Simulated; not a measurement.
# The false plateau in GW convergence: SiO2 (I2_12_12_1), part 2 of 2

Aim: vary empty bands and screening cutoff apart and together in G0W0 on SiO2 (I2_12_12_1).

G0W0 on LDA, plane waves, PAW; PAW set soft_1. Known limits of the many-body steps: not at the basis limit.

So far. Step 6 (113 empty bands, screening to 150 eV): The G0W0 gap on the mesh is 8.331 eV.

## (7) 590 empty bands, screening to 150 eV

File input.yaml:

```yaml
crystal:
  lattice:
    - [-2.0577, 2.21005, 7.7862]
    - [2.0577, -2.21005, 7.7862]
    - [2.0577, 2.21005, -7.7862]
  atoms:
    - { symbol: Si, position: [0.5607868973, 0.8107868973, 0.75] }
    - { symbol: Si, position: [0.9392131027, 0.6892131027, 0.25] }
    - { symbol: Si, position: [0.8127622467, 0.0627622467, 0.75] }
    - { symbol: Si, position: [0.6872377533, 0.4372377533, 0.25] }
    - { symbol: O, position: [0.7002343136, 0.367965519, 0.8113341253] }
    - { symbol: O, position: [0.0566313938, 0.8889001883, 0.6886658747] }
    - { symbol: O, position: [0.7997656864, 0.6110998117, 0.6677312054] }
    - { symbol: O, position: [0.4433686062, 0.132034481, 0.8322687946] }
    - { symbol: O, position: [0.25, 0.5792044113, 0.3292044113] }
    - { symbol: O, position: [0.75, 0.9207955887, 0.1707955887] }
    - { symbol: O, position: [0.5629544324, 0.75, 0.3129544324] }
    - { symbol: O, position: [0.9370455676, 0.25, 0.1870455676] }
kpoints:
  mp_grid: { grid: [4, 4, 4] }
hamiltonian:
  xc: lda
  pseudopotentials: { kind: paw, paw: { folder: soft_1 }, xc_functional: pbe }
scf:
  occupations: { method: fixed }
gw:
  n_empty_bands: 590
  ecut_chi: 150
  qp_bands: [v4, c4]
  qp_kpoints: band_edges
  screening: { model: contour_deformation }
```

Started as:

```sh
dft run input.yaml --threads 3 --pin off --max-ram 92160MiB --backend cuda --events-out ev --progress --plain --runs-dir out --devices 1 --max-vram 13GiB
```

Numbers of over 12 decimals in the logs are rounded to 6 here.

Log:

```text
GPUs: using 1 of 1 available (devices: 1).
[...]
GPU FFT provider: cuFFT
GPU libraries: cuBLAS 13.8.2, cuFFT 12.4.0, cuSOLVER 12.3.4
Crystal: 12 atoms, lattice volume = 141.635 Å³
Basis set: ecut = 420 eV, 2739 PW (Γ)
Bands: 44, of which v1, the nominal top of the filled ones, is band 32 counted from 1 (31 counted from 0)
Symmetry: 4 space group operations
[...]
k-points: 18 of 64 (time reversal used)
[...]
0    36     11.1313    -8.3367    -3.9808   -14.0630  0.8463    12.8969    12.8768  root
[...]
17    33      8.9631    -9.3644    -3.7105   -14.7124  0.8488    10.6163    10.6006  root
    17    34      9.6902    -9.4868    -3.7752   -14.9203  0.8491    11.3646    11.3486  root
    17    35     10.1046    -8.3649    -3.9248   -14.1147  0.8449    11.9511    11.9297  root
    17    36     10.5727    -7.1879    -3.9251   -12.8433  0.8522    12.3214    12.3030  root
[key lines of the parts left out:]
SCF converged after 9 iterations
Free energy (F): -6889.045908 eV
Fermi energy:    2.735069 eV
```

The job ended after 1.8 min (1 × NVIDIA H100 80GB HBM3 (shared by 6 runs) with 3 threads of AMD EPYC 7R13 (Zen 3), shared host; peak memory 2.7 GiB; 3.3 min of CPU time).

The G0W0 gap on the mesh is 8.499 eV.

## (8) 1049 empty bands, screening to 220 eV

Changes to input.yaml since step 7:

```diff
@@ -26,4 +26,4 @@
 gw:
-  n_empty_bands: 590
-  ecut_chi: 150
+  n_empty_bands: 1049
+  ecut_chi: 220
   qp_bands: [v4, c4]
```

Log:

```text
GPUs: using 1 of 1 available (devices: 1).
[...]
GPU FFT provider: cuFFT
GPU libraries: cuBLAS 13.8.2, cuFFT 12.4.0, cuSOLVER 12.3.4
Crystal: 12 atoms, lattice volume = 141.635 Å³
Basis set: ecut = 420 eV, 2739 PW (Γ)
Bands: 44, of which v1, the nominal top of the filled ones, is band 32 counted from 1 (31 counted from 0)
Symmetry: 4 space group operations
[...]
k-points: 18 of 64 (time reversal used)
[...]
0    36     11.1313    -8.3367    -4.0662   -14.0630  0.8455    12.8094    12.7914  root
[...]
17    33      8.9631    -9.3644    -3.7975   -14.7124  0.8477    10.5274    10.5136  root
    17    34      9.6902    -9.4868    -3.8655   -14.9203  0.8479    11.2723    11.2582  root
    17    35     10.1046    -8.3649    -4.0021   -14.1147  0.8442    11.8717    11.8523  root
    17    36     10.5727    -7.1879    -3.9924   -12.8433  0.8518    12.2525    12.2357  root
[key lines of the parts left out:]
SCF converged after 9 iterations
Free energy (F): -6889.045908 eV
Fermi energy:    2.735069 eV
```

Elapsed: 3.4 min, on 1 × NVIDIA H100 80GB HBM3 (shared by 6 runs) with 3 threads; peak memory 5.3 GiB.

The G0W0 gap on the mesh is 8.593 eV.

## (9) 321 empty bands, screening to 300 eV

Changes to input.yaml since step 8:

```diff
@@ -26,4 +26,4 @@
 gw:
-  n_empty_bands: 1049
-  ecut_chi: 220
+  n_empty_bands: 321
+  ecut_chi: 300
   qp_bands: [v4, c4]
```

Log:

```text
GPUs: using 1 of 1 available (devices: 1).
[...]
GPU FFT provider: cuFFT
GPU libraries: cuBLAS 13.8.2, cuFFT 12.4.0, cuSOLVER 12.3.4
Crystal: 12 atoms, lattice volume = 141.635 Å³
Basis set: ecut = 420 eV, 2739 PW (Γ)
Bands: 44, of which v1, the nominal top of the filled ones, is band 32 counted from 1 (31 counted from 0)
Symmetry: 4 space group operations
[...]
k-points: 18 of 64 (time reversal used)
[...]
0    36     11.1313    -8.3367    -3.8541   -14.0630  0.8457    13.0268    13.0035  root
[...]
17    33      8.9631    -9.3644    -3.5835   -14.7124  0.8478    10.7456    10.7275  root
    17    34      9.6902    -9.4868    -3.6452   -14.9203  0.8480    11.4971    11.4785  root
    17    35     10.1046    -8.3649    -3.7976   -14.1147  0.8446    12.0813    12.0568  root
    17    36     10.5727    -7.1879    -3.7997   -12.8433  0.8522    12.4495    12.4283  root
[key lines of the parts left out:]
SCF converged after 9 iterations
Free energy (F): -6889.045908 eV
Fermi energy:    2.735069 eV
```

Wall time 78 s (1 × NVIDIA H100 80GB HBM3 (shared by 6 runs) with 3 threads); peak memory 8.2 GiB; 2.4 min of CPU time.

The G0W0 gap on the mesh is 8.462 eV.

## (10) The grid

Start LDA, 4×4×4 mesh. Times are wall times on 1 × NVIDIA H100 80GB HBM3 (shared by 6 runs) with 3 threads of AMD EPYC 7R13 (Zen 3), shared host, good to a factor of about two.

```tsv
cutoff (eV)	plane waves at q = 0	bands summed	gap (eV)	Σc valence (eV)	Σc conduction (eV)	time
50	121	145	8.293	4.65	-3.51	28 s
50	121	622	8.209	4.44	-3.80	1.7 min
100	325	353	8.345	4.47	-3.63	70 s
100	325	1703	8.360	4.32	-3.77	7.9 min
150	591	145	8.331	4.81	-3.31	23 s
150	591	622	8.499	4.26	-3.69	1.8 min
220	1051	1081	8.593	4.10	-3.76	3.4 min
300	1671	353	8.462	4.43	-3.56	78 s
```

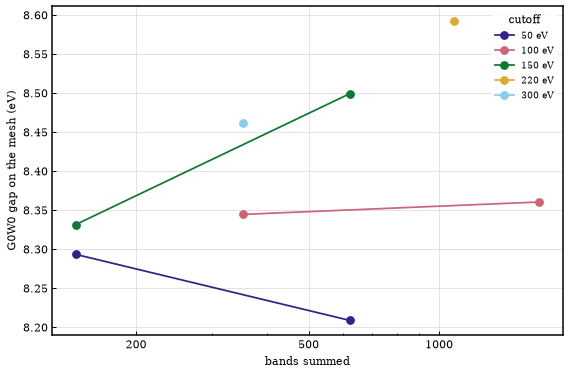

The gap against bands, one line for each screening cutoff.

## (11) What came out

| Item | Value |
| --- | --- |
| 145 bands, 50 eV | 8.293 eV |
| 622 bands, 50 eV | 8.209 eV |
| 353 bands, 100 eV | 8.345 eV |
| 1703 bands, 100 eV | 8.360 eV |
| 145 bands, 150 eV | 8.331 eV |
| 622 bands, 150 eV | 8.499 eV |
| 1081 bands, 220 eV | 8.593 eV |
| 353 bands, 300 eV | 8.462 eV |
| estimated limit along the diagonal | 8.72 eV |
| mesh and start | 4×4×4, LDA |

In words: At 50 eV, going from 145 to 622 bands moves the gap by −0.08 eV. At 100 eV, going from 353 to 1703 bands moves the gap by +0.02 eV. At 150 eV, going from 145 to 622 bands moves the gap by +0.17 eV. At 145 bands, raising the cutoff from 50 to 150 eV moves it by +0.04 eV. At 622 bands, raising the cutoff from 50 to 150 eV moves it by +0.29 eV. At 353 bands, raising the cutoff from 100 to 300 eV moves it by +0.12 eV. Along the diagonal, where both rise together, the two highest rungs point to 8.72 eV. Gaps are over the mesh's points; an edge off the mesh would be missed. A low cutoff hides what high bands add, so a band series at one cutoff can look settled before the gap is.

[Paths, hosts, dates, memory and timing lines, banners, echoed tables and standing remarks are left out of the program output.]

[Logs are printed without paths, hosts, clocks, repeated set-up lines and the standing remarks that a program may print on its own settings, such as how far it seeks lower states.]

[Runs of the session that timed out or met a known fault of the program may be left out.]

[Cells called generated may have been cut or substituted from an entry of the Crystallography Open Database or the Materials Project.]

[Hosts, paths, dates, database ids (printed as entryN), source tags and the programs' standing remarks are cut or masked in the printed files.]
